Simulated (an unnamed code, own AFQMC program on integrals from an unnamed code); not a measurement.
**ZrS (singlet): quantum Monte Carlo beside coupled cluster at distance Zr1–S2 = 5.811 Å, def2-SVP**

Aim: compute ZrS (singlet) with auxiliary-field quantum Monte Carlo on the same integrals as coupled cluster, and set the energies side by side.

Method: def2-SVP, frozen cores; program: unnamed code, Gaussian basis, and an in-house AFQMC program on its integrals; all values are calculated.

To be run: PBE (unrestricted); r2SCAN (unrestricted); PBE0 (unrestricted); B3LYP (unrestricted); B2PLYP (unrestricted); CCSD(T) on RHF; CCSDT(Q) on RHF; Phaseless AFQMC, CISD trial on RHF; Phaseless AFQMC, single-determinant trial on RHF; UHF; CCSD(T) on UHF; CCSDT(Q) on UHF; Phaseless AFQMC, CISD trial on UHF; Phaseless AFQMC, single-determinant trial on UHF.

11 further runs of the same task are left out: 1 for a known fault of the program, 10 that didn't finish.

### 1 The geometry

The geometry derives from a PBE0/def2-TZVP stationary point (not a proven minimum). One bond is set to the value named and the two fragments are kept rigid. No spin-orbit coupling is included. Elements past krypton take def2 core potentials.

2 atoms, charge 0, spin multiplicity 1.

Atoms are counted from 1 here; the program's logs count them from 0.

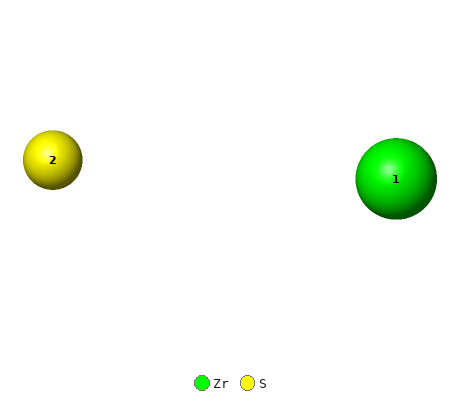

The geometry (zirconium green, sulfur yellow); atoms are numbered from 1 in the order of the file.

### 2 PBE (unrestricted)

Input file in.yaml:

```yaml
crystal:
  periodic: [false, false, false]
  atoms:
    - {symbol: Zr, position_ang: [0.000000, 0.000000, 0.000000]}
    - {symbol: S, position_ang: [0.000000, 0.000000, 5.811000]}
basis:
  gaussian: {orbitals: def2-SVP}
magnetization: {spin_polarized: true, initial_magnetization: 0}
hamiltonian: {xc: {name: PBE}}
output: {orbitals: {seedname: orbitals}}
```

Started as:

```bash
$ dft run in.yaml --threads 1 --pin off --events-out ev --progress --plain --max-ram 1382MiB
```

Output, cut to the lines that bear on the results:

```text
Functional definition: PBE
  name "PBE"
  cite "Perdew, Burke & Ernzerhof, Phys. Rev. Lett. 77, 3865 (1996) doi:10.1103/PhysRevLett.77.3865"
  parent pbe
[...]
483 factors; their error is unknown
[...]
mean field -12100.76213861 eV, -444.6948064029 hartree, gradient 8.9e-6 eV, S^2 2.426498; 32 other end points of the search recorded, 0 dependent functions left out
reference -12100.76217547 eV, -444.6948077573 hartree; 14, 14 occupied and 35, 35 virtual orbitals, 483 factors
Total energy: -12100.76217547 eV, -444.6948077573 hartree
```

Wall time 2.2 min (1 thread of AMD EPYC 9R45 (Zen 5), shared host).

From the report: ⟨S²⟩ of the determinant 2.426 (pure singlet: 0.00). The determinant is far from a pure spin state, so its energy mixes those of several spin states (harmless only where they are near-degenerate, as at dissociation).

### 3 r2SCAN (unrestricted)

in.yaml: that of step 2 with these lines changed.

```diff
@@ -8,3 +8,2 @@
 magnetization: {spin_polarized: true, initial_magnetization: 0}
-hamiltonian: {xc: {name: PBE}}
-output: {orbitals: {seedname: orbitals}}
+hamiltonian: {xc: {name: r2SCAN}}
```

Same command.

Output, cut to the lines that bear on the results:

```text
Functional definition: r2SCAN
  name "r2SCAN"
  cite "Furness, Kaplan, Ning, Perdew & Sun, J. Phys. Chem. Lett. 11, 8208 (2020) doi:10.1021/acs.jpclett.0c02405"
  cite "Furness, Kaplan, Ning, Perdew & Sun, J. Phys. Chem. Lett. 11, 9248 (2020) doi:10.1021/acs.jpclett.0c03077"
  parent r2scan
[...]
483 factors; their error is unknown
[...]
mean field -12105.14480001 eV, -444.8558662387 hartree, gradient 1.0e-6 eV, S^2 2.588987; 32 other end points of the search recorded, 0 dependent functions left out
reference -12105.14482667 eV, -444.8558672182 hartree; 14, 14 occupied and 35, 35 virtual orbitals, 483 factors
Total energy: -12105.14482667 eV, -444.8558672182 hartree
```

It took 4.2 min on 1 thread of AMD EPYC 9R45 (Zen 5), shared host.

From the report: ⟨S²⟩ of the determinant 2.589 (pure singlet: 0.00). The determinant is far from a pure spin state, so its energy mixes those of several spin states (harmless only where they are near-degenerate, as at dissociation).

### 4 PBE0 (unrestricted)

in.yaml: that of step 3 with these lines changed.

```diff
@@ -8,2 +8,3 @@
 magnetization: {spin_polarized: true, initial_magnetization: 0}
-hamiltonian: {xc: {name: r2SCAN}}
+hamiltonian: {xc: {name: PBE0}}
+output: {orbitals: {seedname: orbitals}}
```

The command is unchanged.

Output, cut to the lines that bear on the results:

```text
Functional definition: PBE0
  name "PBE0"
  cite "Adamo & Barone, J. Chem. Phys. 110, 6158 (1999) doi:10.1063/1.478522"
  cite "Perdew, Burke & Ernzerhof, Phys. Rev. Lett. 77, 3865 (1996) doi:10.1103/PhysRevLett.77.3865"
  parent pbe
[...]
488 factors; integrals over basis functions are off by at most 2.6e-4 eV
[...]
mean field -12101.14277066 eV, -444.7087943726 hartree, gradient 2.4e-6 eV, S^2 2.226430; 26 other end points of the search recorded, 0 dependent functions left out
reference -12101.14279727 eV, -444.7087953504 hartree; 14, 14 occupied and 35, 35 virtual orbitals, 488 factors
Total energy: -12101.14279727 eV, -444.7087953504 hartree
```

Run time: 79 s. Hardware: 1 thread of AMD EPYC 9R45 (Zen 5), shared host.

From the report: ⟨S²⟩ of the determinant 2.226 (pure singlet: 0.00). The determinant is far from a pure spin state, so its energy mixes those of several spin states (harmless only where they are near-degenerate, as at dissociation).

### 5 B3LYP (unrestricted)

in.yaml: that of step 4 with these lines changed.

```diff
@@ -8,3 +8,2 @@
 magnetization: {spin_polarized: true, initial_magnetization: 0}
-hamiltonian: {xc: {name: PBE0}}
-output: {orbitals: {seedname: orbitals}}
+hamiltonian: {xc: {name: B3LYP}}
```

Launched as before.

Output, cut to the lines that bear on the results:

```text
Functional definition: B3LYP
  name "B3LYP"
  cite "Stephens, Devlin, Chabalowski & Frisch, J. Phys. Chem. 98, 11623 (1994) doi:10.1021/j100096a001"
  cite "Becke, Phys. Rev. A 38, 3098 (1988) doi:10.1103/PhysRevA.38.3098"
  cite "Lee, Yang & Parr, Phys. Rev. B 37, 785 (1988) doi:10.1103/PhysRevB.37.785"
  cite "Vosko, Wilk & Nusair, Can. J. Phys. 58, 1200 (1980) doi:10.1139/p80-159"
[...]
488 factors; integrals over basis functions are off by at most 2.6e-4 eV
[...]
mean field -12106.40751975 eV, -444.9022703332 hartree, gradient 1.1e-6 eV, S^2 1.998655; 24 other end points of the search recorded, 0 dependent functions left out
reference -12106.40772577 eV, -444.9022779041 hartree; 14, 14 occupied and 35, 35 virtual orbitals, 488 factors
Total energy: -12106.40772577 eV, -444.9022779041 hartree
```

Wall time 1.8 min (1 thread of AMD EPYC 9R45 (Zen 5), shared host).

From the report: ⟨S²⟩ of the determinant 1.999 (pure singlet: 0.00). The determinant is far from a pure spin state, so its energy mixes those of several spin states (harmless only where they are near-degenerate, as at dissociation).

### 6 B2PLYP (unrestricted)

in.yaml: that of step 5 with these lines changed.

```diff
@@ -8,2 +8,3 @@
 magnetization: {spin_polarized: true, initial_magnetization: 0}
-hamiltonian: {xc: {name: B3LYP}}
+hamiltonian: {xc: {name: B2PLYP}}
+correlation: {electrons: outside_noble_gas}
```

Launched as before.

Output, cut to the lines that bear on the results:

```text
Functional definition: B2PLYP
  name "B2PLYP"
  cite "Grimme, J. Chem. Phys. 124, 034108 (2006) doi:10.1063/1.2148954"
  cite "Becke, Phys. Rev. A 38, 3098 (1988) doi:10.1103/PhysRevA.38.3098"
  cite "Lee, Yang & Parr, Phys. Rev. B 37, 785 (1988) doi:10.1103/PhysRevB.37.785"
[...]
488 factors; integrals over basis functions are off by at most 2.6e-4 eV
[...]
mean field -12096.38007487 eV, -444.5337685305 hartree, gradient 1.8e-8 eV, S^2 2.008817; 20 other end points of the search recorded, 0 dependent functions left out
9 core orbitals not correlated: weight in the atoms' cores, before any rotation towards them, 1.000 or more for the frozen orbitals, at most 0.000 for the correlated occupied ones
reference -12096.38020256 eV, -444.5337732232 hartree; 5, 5 occupied and 35, 35 virtual orbitals, 488 factors
second order -4.04154616 eV of doubles, -0.00000000 eV of singles
Total energy: -12097.47142003 eV, -444.5738747253 hartree
```

Wall time 1.9 min (1 thread of AMD EPYC 9R45 (Zen 5), shared host).

From the report: ⟨S²⟩ of the determinant 2.009 (pure singlet: 0.00). The determinant is far from a pure spin state, so its energy mixes those of several spin states (harmless only where they are near-degenerate, as at dissociation).

### 7 CCSD(T) on RHF

Input file in.yaml:

```yaml
crystal:
  periodic: [false, false, false]
  atoms:
    - {symbol: Zr, position_ang: [0.000000, 0.000000, 0.000000]}
    - {symbol: S, position_ang: [0.000000, 0.000000, 5.811000]}
basis:
  gaussian: {orbitals: def2-SVP}
magnetization: {spin_polarized: false}
correlation: {method: ccsd_t, electrons: outside_noble_gas, hamiltonian_folder: ham}
```

Same command.

Output, cut to the lines that bear on the results:

```text
Functional definition: HF
  name "HF"
  cite "Fock, Z. Phys. 61, 126 (1930) doi:10.1007/BF01340294"
  parent pbe
[...]
488 factors; integrals over basis functions are off by at most 2.6e-4 eV
[...]
mean field -12072.34728421 eV, -443.6505797639 hartree, gradient 1.2e-9 eV, S^2 0.000000; 42 other end points of the search recorded, 0 dependent functions left out; unrestricted orbitals would lower it
[...]
determinant -12072.34728421 eV, -443.6505797639 hartree, with singles and doubles -12077.70489893 eV, -443.8474684734 hartree
determinant -12072.34553976 eV, -443.6505156566 hartree, with singles and doubles -12077.70663071 eV, -443.8475321151 hartree
determinant -12072.34518572 eV, -443.6505026459 hartree, with singles and doubles -12077.69607709 eV, -443.8471442767 hartree
determinant -12072.34431647 eV, -443.6504707015 hartree, with singles and doubles -12077.70375603 eV, -443.8474264726 hartree
[...]
determinant -12072.26389876 eV, -443.6475154049 hartree, with singles and doubles -12077.74259808 eV, -443.8488538916 hartree
determinant -12072.26365013 eV, -443.6475062681 hartree, with singles and doubles -12077.74975093 eV, -443.8491167537 hartree
unrestricted determinant -12076.37876402 eV, -443.7987339141 hartree, S^2 2.0214
9 core orbitals not correlated: weight in the atoms' cores, before any rotation towards them, 1.000 or more for the frozen orbitals, at most 0.000 for the correlated occupied ones
reference -12072.34728421 eV, -443.6505797639 hartree; 5, 5 occupied and 35, 35 virtual orbitals, 488 factors
second order -3.82086080 eV of doubles, -0.00000000 eV of singles
cycle   1  -5.44065803 eV  change    8.6e-7 eV  update   7.5e-6
[...]
cycle   7  -5.44064269 eV  change   -6.3e-7 eV  update   3.9e-6
perturbative correction -0.34403362 eV, -0.0126430025 hartree
WARN: in the space of 8 natural orbitals, full CI finds another state of this spin 2.191 eV below this run's state, or below the method's energy where it doesn't find this run's state
Total energy: -12078.13196053 eV, -443.8631626975 hartree
```

Wall time 21 s (1 thread of AMD EPYC 9R45 (Zen 5), shared host).

From the report: correlation -5.7847 eV; T1 0.029; largest double amplitude 0.39. The report marks this result as in doubt.

This run also writes the integrals to the folder ham.

### 8 CCSDT(Q) on RHF

in.yaml: that of step 7 with these lines changed.

```diff
@@ -8,2 +8,2 @@
 magnetization: {spin_polarized: false}
-correlation: {method: ccsd_t, electrons: outside_noble_gas, hamiltonian_folder: ham}
+correlation: {method: ccsdt_q, electrons: outside_noble_gas}
```

The command is unchanged.

Output:

```text
Functional definition: HF
  name "HF"
  cite "Fock, Z. Phys. 61, 126 (1930) doi:10.1007/BF01340294"
  parent pbe
  exchange = exact_x
  correlation = 0
769 factors; integrals over basis functions are off by at most 9.7e-8 eV
mean field evaluation 1: about -12048.0517 eV, gradient 3.9e1 eV
mean field evaluation 2: about -12048.0520 eV, gradient 3.9e1 eV
mean field evaluation 4: about -11913.4696 eV, gradient 9.7e1 eV
mean field evaluation 8: about -12071.4959 eV, gradient 9.6e0 eV
mean field evaluation 16: about -12072.3436 eV, gradient 4.1e-3 eV
mean field evaluation 32: about -12072.3432 eV, gradient 3.5e-1 eV
mean field evaluation 64: about -12072.3473 eV, gradient 2.1e-6 eV
mean field evaluation 96: about -12072.3400 eV, gradient 9.4e-1 eV
mean field evaluation 128: about -12072.2781 eV, gradient 4.2e-2 eV
mean field evaluation 160: about -12072.3456 eV, gradient 4.6e-2 eV
mean field evaluation 192: about -12072.3452 eV, gradient 4.2e-3 eV
mean field evaluation 224: about -12072.3444 eV, gradient 4.0e-2 eV
mean field evaluation 256: about -12072.3466 eV, gradient 3.5e-2 eV
mean field evaluation 288: about -12072.3454 eV, gradient 2.1e-2 eV
mean field evaluation 320: about -12072.3456 eV, gradient 6.7e-4 eV
mean field evaluation 352: about -12072.3422 eV, gradient 1.7e-2 eV
mean field evaluation 384: about -12072.3473 eV, gradient 8.9e-3 eV
mean field evaluation 416: about -12072.3461 eV, gradient 1.6e-2 eV
mean field evaluation 448: about -12072.3471 eV, gradient 6.4e-2 eV
mean field evaluation 480: about -12072.3417 eV, gradient 5.8e-2 eV
mean field evaluation 512: about -12072.3456 eV, gradient 2.3e-2 eV
mean field evaluation 544: about -12072.3417 eV, gradient 1.6e-3 eV
mean field evaluation 576: about -12072.2639 eV, gradient 5.0e-2 eV
mean field evaluation 608: about -12072.3385 eV, gradient 2.6e-1 eV
mean field evaluation 640: about -12072.3441 eV, gradient 5.5e-2 eV
mean field evaluation 672: about -12069.2654 eV, gradient 5.5e0 eV
mean field evaluation 704: about -12069.3620 eV, gradient 3.8e-3 eV
mean field evaluation 736: about -12068.7834 eV, gradient 5.2e-1 eV
mean field evaluation 768: about -12072.3442 eV, gradient 5.1e-4 eV
mean field evaluation 800: about -12072.3363 eV, gradient 5.0e-1 eV
mean field evaluation 832: about -12072.3456 eV, gradient 3.1e-3 eV
mean field evaluation 864: about -12072.2637 eV, gradient 6.3e-4 eV
mean field evaluation 896: about -12072.2836 eV, gradient 2.8e-4 eV
mean field evaluation 928: about -12072.3145 eV, gradient 5.4e-1 eV
mean field evaluation 960: about -12069.3874 eV, gradient 1.3e0 eV
mean field evaluation 992: about -12069.4383 eV, gradient 6.5e-2 eV
mean field evaluation 1024: about -12069.3589 eV, gradient 1.6e-1 eV
mean field evaluation 1056: about -12069.3308 eV, gradient 5.4e-1 eV
mean field evaluation 1088: about -12069.3919 eV, gradient 8.0e-3 eV
mean field evaluation 1120: about -12069.3851 eV, gradient 1.4e0 eV
mean field evaluation 1152: about -12072.2754 eV, gradient 8.1e-3 eV
mean field evaluation 1184: about -12072.3439 eV, gradient 8.7e-2 eV
mean field evaluation 1216: about -12072.2644 eV, gradient 4.5e-2 eV
mean field evaluation 1248: about -12072.3432 eV, gradient 1.0e-2 eV
mean field evaluation 1280: about -12069.4356 eV, gradient 1.6e0 eV
mean field evaluation 1312: about -12068.6998 eV, gradient 6.1e0 eV
mean field evaluation 1344: about -12069.3563 eV, gradient 2.3e-2 eV
mean field evaluation 1376: about -12072.2805 eV, gradient 5.3e-1 eV
mean field evaluation 1408: about -12072.3412 eV, gradient 4.4e-1 eV
mean field evaluation 1440: about -12072.2637 eV, gradient 1.2e-2 eV
mean field evaluation 1472: about -12072.3442 eV, gradient 4.2e-3 eV
mean field evaluation 1504: about -12069.5663 eV, gradient 1.2e0 eV
mean field evaluation 1536: about -12069.3563 eV, gradient 4.3e-2 eV
mean field evaluation 1568: about -12069.3840 eV, gradient 7.2e-4 eV
mean field evaluation 1600: about -12069.2715 eV, gradient 1.3e0 eV
mean field evaluation 1632: about -12072.0308 eV, gradient 6.8e0 eV
mean field evaluation 1664: about -12072.2291 eV, gradient 2.2e0 eV
mean field evaluation 1696: about -12072.3418 eV, gradient 4.2e-1 eV
mean field evaluation 1728: about -12069.5662 eV, gradient 1.2e0 eV
mean field evaluation 1760: about -12069.3563 eV, gradient 3.1e-4 eV
mean field evaluation 1792: about -12068.7748 eV, gradient 1.6e0 eV
mean field evaluation 1824: about -12072.3473 eV, gradient 7.1e-3 eV
mean field evaluation 1856: about -12072.3308 eV, gradient 4.2e-1 eV
mean field evaluation 1888: about -12069.7846 eV, gradient 1.9e0 eV
mean field evaluation 1920: about -12069.3648 eV, gradient 9.1e-1 eV
mean field evaluation 1952: about -12069.3603 eV, gradient 4.7e-2 eV
mean field evaluation 1984: about -12069.3919 eV, gradient 1.0e-3 eV
mean field evaluation 2016: about -12072.2637 eV, gradient 6.3e-4 eV
mean field -12072.34730315 eV, -443.6505804598 hartree, gradient 4.5e-10 eV, S^2 0.000000; 42 other end points of the search recorded, 0 dependent functions left out; unrestricted orbitals would lower it
[... 26 lines left out ...]
determinant -12072.34730315 eV, -443.6505804598 hartree, with singles and doubles -12077.70489339 eV, -443.8474682696 hartree
determinant -12072.34555876 eV, -443.6505163548 hartree, with singles and doubles -12077.70662638 eV, -443.8475319559 hartree
determinant -12072.34555876 eV, -443.6505163548 hartree, with singles and doubles -12077.70662586 eV, -443.8475319368 hartree
determinant -12072.34521123 eV, -443.6505035834 hartree, with singles and doubles -12077.69614491 eV, -443.8471467690 hartree
determinant -12072.34434384 eV, -443.6504717074 hartree, with singles and doubles -12077.70376143 eV, -443.8474266709 hartree
determinant -12072.34421246 eV, -443.6504668789 hartree, with singles and doubles -12077.70334652 eV, -443.8474114233 hartree
determinant -12072.34355957 eV, -443.6504428858 hartree, with singles and doubles -12077.61515835 eV, -443.8441705679 hartree
determinant -12072.34325216 eV, -443.6504315886 hartree, with singles and doubles -12077.70481653 eV, -443.8474654450 hartree
determinant -12072.34275355 eV, -443.6504132653 hartree, with singles and doubles -12077.70388033 eV, -443.8474310404 hartree
determinant -12072.34172659 eV, -443.6503755249 hartree, with singles and doubles -12077.62611035 eV, -443.8445730464 hartree
determinant -12072.33640086 eV, -443.6501798080 hartree, with singles and doubles -12077.62425106 eV, -443.8445047187 hartree
determinant -12072.28363748 eV, -443.6482407895 hartree, with singles and doubles -12077.55603765 eV, -443.8419979223 hartree
determinant -12072.27544272 eV, -443.6479396377 hartree, with singles and doubles -12077.68500376 eV, -443.8467373392 hartree
determinant -12072.27362838 eV, -443.6478729622 hartree, with singles and doubles -12077.68316802 eV, -443.8466698770 hartree
determinant -12072.26391590 eV, -443.6475160351 hartree, with singles and doubles -12077.55266559 eV, -443.8418740012 hartree
determinant -12072.26368192 eV, -443.6475074362 hartree, with singles and doubles -12077.67288903 eV, -443.8462921313 hartree
determinant -12069.43864488 eV, -443.5436892401 hartree, with singles and doubles -12074.73597299 eV, -443.7383624572 hartree
determinant -12069.39192290 eV, -443.5419722388 hartree, with singles and doubles -12074.37355873 eV, -443.7250439789 hartree
determinant -12069.38401854 eV, -443.5416817590 hartree, with singles and doubles -12074.20365379 eV, -443.7188000877 hartree
determinant -12069.36198300 eV, -443.5408719678 hartree, with singles and doubles -12074.21550334 eV, -443.7192355505 hartree
determinant -12069.36031835 eV, -443.5408107933 hartree, with singles and doubles -12074.19892249 eV, -443.7186262154 hartree
determinant -12069.35633098 eV, -443.5406642599 hartree, with singles and doubles -12074.19833929 eV, -443.7186047834 hartree
determinant -12072.34730315 eV, -443.6505804598 hartree, with singles and doubles -12077.78797857 eV, -443.8505215939 hartree
determinant -12072.34555876 eV, -443.6505163548 hartree, with singles and doubles -12077.78779577 eV, -443.8505148758 hartree
determinant -12072.34555876 eV, -443.6505163548 hartree, with singles and doubles -12077.78778789 eV, -443.8505145864 hartree
determinant -12072.34521123 eV, -443.6505035834 hartree, with no singles and doubles
determinant -12072.34434384 eV, -443.6504717074 hartree, with no singles and doubles
determinant -12072.34421246 eV, -443.6504668789 hartree, with singles and doubles -12077.78322734 eV, -443.8503469891 hartree
determinant -12072.34355957 eV, -443.6504428858 hartree, with singles and doubles -12077.76690757 eV, -443.8497472487 hartree
determinant -12072.34325216 eV, -443.6504315886 hartree, with singles and doubles -12077.77974027 eV, -443.8502188419 hartree
determinant -12072.34275355 eV, -443.6504132653 hartree, with singles and doubles -12077.77847503 eV, -443.8501723449 hartree
determinant -12072.34172659 eV, -443.6503755249 hartree, with singles and doubles -12077.78113142 eV, -443.8502699655 hartree
determinant -12072.33640086 eV, -443.6501798080 hartree, with singles and doubles -12077.77315230 eV, -443.8499767384 hartree
determinant -12072.28363748 eV, -443.6482407895 hartree, with singles and doubles -12077.76363643 eV, -443.8496270365 hartree
determinant -12072.27544272 eV, -443.6479396377 hartree, with singles and doubles -12077.76108895 eV, -443.8495334184 hartree
determinant -12072.27362838 eV, -443.6478729622 hartree, with singles and doubles -12077.75914490 eV, -443.8494619759 hartree
determinant -12072.26391590 eV, -443.6475160351 hartree, with singles and doubles -12077.74265528 eV, -443.8488559936 hartree
determinant -12072.26368192 eV, -443.6475074362 hartree, with singles and doubles -12077.74980911 eV, -443.8491188920 hartree
unrestricted determinant -12076.37874977 eV, -443.7987333906 hartree, S^2 2.0214
9 core orbitals not correlated: weight in the atoms' cores, before any rotation towards them, 1.000 or more for the frozen orbitals, at most 0.000 for the correlated occupied ones
[... 1 line left out ...]
second order -3.82088837 eV of doubles, -0.00000000 eV of singles
[... 332 lines left out ...]
the amplitudes didn't converge, or were refused; trying again from the screening CCSD amplitudes
[... 347 lines left out ...]
Error: not converged in 300 cycles: update norm 1.520e-3, energy change 2.433e-5 eV, smallest ratio of the change in the update to the step in singles and doubles: 4.9e-3
```

It took 85 s on 1 thread of AMD EPYC 9R45 (Zen 5), shared host; peak memory 0.28 GiB.

The run did not converge; it gives no energy for the table.

### 9 Phaseless AFQMC, CISD trial on RHF

It reads the integrals that the CCSD(T) run on this determinant wrote.

Started as:

```bash
$ afqmc ham --method phaseless --trial cisd --walkers 60 --populations 1 --least-time 40 --time-step 0.005 --steps-per-block 50 --equilibration-blocks 40 --max-blocks 300 --target-error 0.00076 --factor-cut 1e-05 --seed 5292 --release-times 0.24,0.6,1.2,2,3,4.2 --release-step 0.04 --release-every 4 --taylor-order 6
```

Output:

```text
orbitals 40  electrons 5 5  factors 271 of 488
reference energy -443.65057976 Eh
Error: the cluster equations did not converge
```

Hardware: 1 thread of AMD EPYC 9R45 (Zen 5), shared host.

No energy. The run doesn't count as converged. Caveats: lower state.

(Continued in part 2 of 2.)
